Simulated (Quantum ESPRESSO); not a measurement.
The Ge K edge of atom 5 in GeSe2 (I-42d), with 4 Se at 2.37 Å (distorted tetrahedral, site symmetry -4), was computed in 2 ways: full core hole (charged cell) and no core hole. Program and functional: Quantum ESPRESSO XSpectra, LDA, Lorentzian half width 0.98 eV up to 4 eV, rising linearly to 1.75 eV at 25 eV (not a setting of the program: the run's 0.4 eV curve was folded afterwards with a further Lorentzian); cells of 6 atoms.

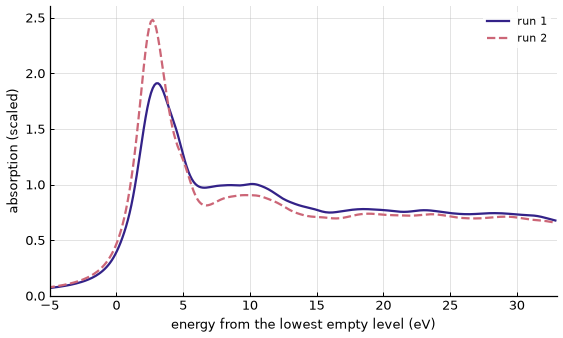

Each run is counted from its own lowest empty level or Fermi level and scaled to a mean of 1 over its first 20 eV. (XSpectra's own axis starts at xe0, in the gap; it has been shifted.)

Which run is which?

Run 1: no core hole (area from −2 to 6 eV 8.3, main maxima 3.1 eV (1.91)). Run 2: full core hole (charged cell) (area from −2 to 6 eV 9.5, main maxima 2.7 eV (2.48) and 9.7 eV (0.91)). With each curve scaled to its own mean, the area from −2 to 6 eV with the hole is 9.5 against 8.3, and the centre of weight from −1 to 20 eV moves by -0.6 eV (first and strongest maxima below 20 eV: 3.1 eV (1.91) without the hole, 2.7 eV (2.48) and 9.7 eV (0.91) with it); the shape changes all the same, by 16 % r.m.s.

Measured cost of this study's runs, whether or not they are used above (LDA, GeSe2, 6 atoms, cutoff 40 Ry), all on 4 MPI ranks of Arm Neoverse V1, shared host:

| program | run | k-mesh | core hole | wall time |
| --- | --- | --- | --- | --- |
| Quantum ESPRESSO's pw.x | SCF | 6×6×6 | – | 20 s |
| Quantum ESPRESSO's xspectra.x | absorption spectrum | 4×4×4 | – | 62 s |
| Quantum ESPRESSO's pw.x | SCF | 4×4×4 | FCH | 8.2 s |
| Quantum ESPRESSO's xspectra.x | absorption spectrum | 4×4×4 | FCH | 52 s |

Each time is that of one step. Some steps read the files of earlier runs, which need not all be listed here.

[Hosts, paths, dates, database ids (printed as entryN), source tags and the programs' standing remarks are cut or masked in the printed files.]

[Lists of maxima count a maximum above −3 eV only where it reaches 4 % of the highest in the window and stands out from its surroundings by 2 % of it (1.5 % where it reaches 55 %); shoulders and weaker maxima are passed over, and of the rest the first, up to two pre-edge ones and the few strongest are named.]

[This study's Quantum ESPRESSO runs used version 7.5.]
